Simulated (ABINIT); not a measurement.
# SrPd₂As₂ seen along its three axes

SrPd₂As₂ (space group I4/mmm, No. 139), a = 4.359 Å and c = 10.230 Å. This is the relaxed structure, by PBE with D3(BJ) dispersion in ABINIT.

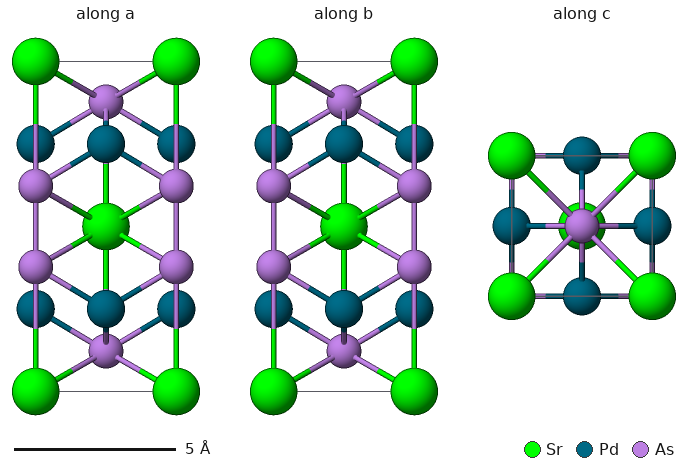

Down c the outline of the cell is a square, 4.36 Å on a side. The other two views show the cell's height c = 10.23 Å.

Atoms that lie behind one another merge in such a view: the 27 balls drawn show at 17 places down a, 17 places down b and 9 places down c.

Measured cost: 24 min on 4 MPI ranks of Arm Neoverse V2, shared host (ABINIT, relax cell and atoms, PBE+D3(BJ), SrAs2Pd2, 5 atoms, k-mesh 8×8×8, cutoff 544.2 eV).
